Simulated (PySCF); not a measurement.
**CO (carbon monoxide): HF/STO-3G**

What is the vertical ionisation energy of CO (carbon monoxide) at HF/STO-3G? The job is set up through a Python script.

The results are computed with PySCF 2.14.0.

2 further runs of the same task are left out: 2 set aside as unsound or not needed. Runs told in other sessions of the task aren't counted.

**Measured values to compare with.**

NIST CCCBDB quotes, for the gas: vertical ionisation energy 14.01 eV.

The runs below are set against these values where they give the same quantity.

### Step 1. Starting point

CO: 2 atoms, total charge 0, spin state singlet. SMILES: `[C-]#[O+]`. The shape is that of a PBE0-D4/def2-TZVP optimisation.

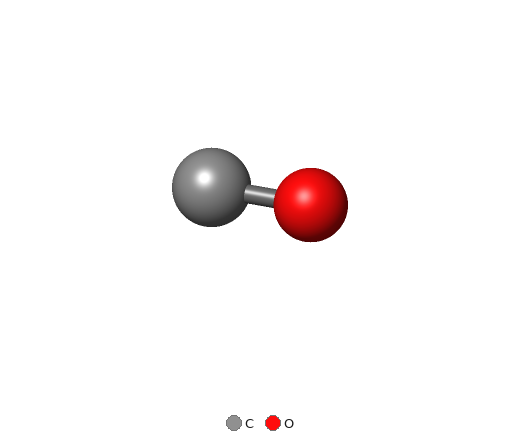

The structure, seen from a chosen angle (carbon grey, oxygen red).

### Step 2. The energy at HF/STO-3G

The input, run.py:

```python
from pyscf import gto

system = gto.M(
    atom='''
C      0.479900    -0.155100     0.247200
O     -0.479900     0.155100    -0.247200
''',
    basis='sto-3g',
    spin=0,
    verbose=3,
    max_memory=1860,
)

mf = system.RHF()
mf.conv_tol = 1e-10
mf.kernel()
if not mf.converged:
    mf = mf.newton().run(mf.mo_coeff, mf.mo_occ)

etot = mf.e_tot
print(f'total energy: {etot:.8f} hartree')
```

Started as:

```console
$ OMP_NUM_THREADS=1 python run.py
```

The program printed:

```text
converged SCF energy = -111.224005015197
total energy: -111.22400502 hartree
```

It took 0.99 s on 1 thread of Arm Neoverse N1, shared host; peak memory 0.12 GiB.

### Step 3. The doublet cation

The input, job.py:

```python
from pyscf import gto, scf

mol = gto.M(
    atom=[
    ('C', (0.479900, -0.155100, 0.247200)),
    ('O', (-0.479900, 0.155100, -0.247200)),
],
    max_memory=1860,
    verbose=4,
    basis='sto-3g',
    charge=1,
    spin=1,
)

mf = scf.UHF(mol)
mf.conv_tol = 1e-10
mf.kernel()
if not mf.converged:
    mf = mf.newton().run(mf.mo_coeff, mf.mo_occ)

etot = mf.e_tot
print('Final energy', etot)
```

Started as:

```console
$ OMP_NUM_THREADS=1 python job.py
```

The program printed:

```text
PySCF version 2.14.0

[INPUT] num. atoms = 2
[INPUT] num. electrons = 13
[INPUT] charge = 1
[INPUT] spin (= nelec alpha-beta = 2S) = 1
[INPUT] symmetry False subgroup None
[INPUT] Mole.unit = angstrom
[INPUT] Symbol           X                Y                Z      unit          X                Y                Z       unit  Magmom
[INPUT]  1 C      0.479900000000  -0.155100000000   0.247200000000 AA    0.906879567179  -0.293096521920   0.467140297992 Bohr   0.0
[INPUT]  2 O     -0.479900000000   0.155100000000  -0.247200000000 AA   -0.906879567179   0.293096521920  -0.467140297992 Bohr   0.0

nuclear repulsion = 22.6117833039058
number of shells = 6
number of NR pGTOs = 30
number of NR cGTOs = 10
basis = sto-3g
ecp = {}

******** <class 'pyscf.scf.uhf.UHF'> ********
method = UHF
initial guess = minao
damping factor = 0
level_shift factor = 0
DIIS = <class 'pyscf.scf.diis.CDIIS'>
diis_start_cycle = 1
diis_space = 8
diis_damp = 0
SCF conv_tol = 1e-10
SCF conv_tol_grad = None
SCF max_cycles = 50
direct_scf = True
direct_scf_tol = 1e-13
number electrons alpha = 7  beta = 6
Set gradient conv threshold to 1e-05
init E= -111.382346022489
[... the frontier-level lines of each cycle are left out ...]

cycle= 1 E= -110.685398216744  delta_E= 0.697  |g|= 0.398  |ddm|= 1.57
[... 60 lines left out ...]
converged SCF energy = -110.818296289908  <S^2> = 1.1308564  2S+1 = 2.3501969
Final energy -110.81829628990826
```

It took 0.85 s on 1 thread of Arm Neoverse N1, shared host; peak memory 0.1 GiB.

### Step 4. Summary of results

At HF/STO-3G:

```
                                          quantity          value
                          singlet CO: total energy  -111.22401 Eh
                         singlet CO: dipole moment         0.18 D
                           singlet CO: HOMO energy      -12.16 eV
                           singlet CO: LUMO energy        8.59 eV
                         singlet CO: HOMO–LUMO gap       20.74 eV
                      doublet cation: total energy  -110.81830 Eh
doublet cation: HOMO energy (highest over α and β)      -27.27 eV
 doublet cation: LUMO energy (lowest over α and β)       -9.51 eV
                              doublet cation: ⟨S²⟩          1.131
vertical ionisation energy (to the doublet cation)      11.040 eV
```

**Reading.** The vertical ionisation energy comes to 11.04 eV (1065 kJ/mol). The negative HOMO energy of the first species, 12.16 eV, lies 1.12 eV above that difference. The measured vertical value is 14.01 eV (NIST CCCBDB): this level is 2.97 eV (21 %) too low. In a minimal basis such a difference can be off by several eV, whatever the method. ⟨S²⟩ (doublet cation) is 1.13 where a pure doublet has 0.75: the reference is spin-contaminated.
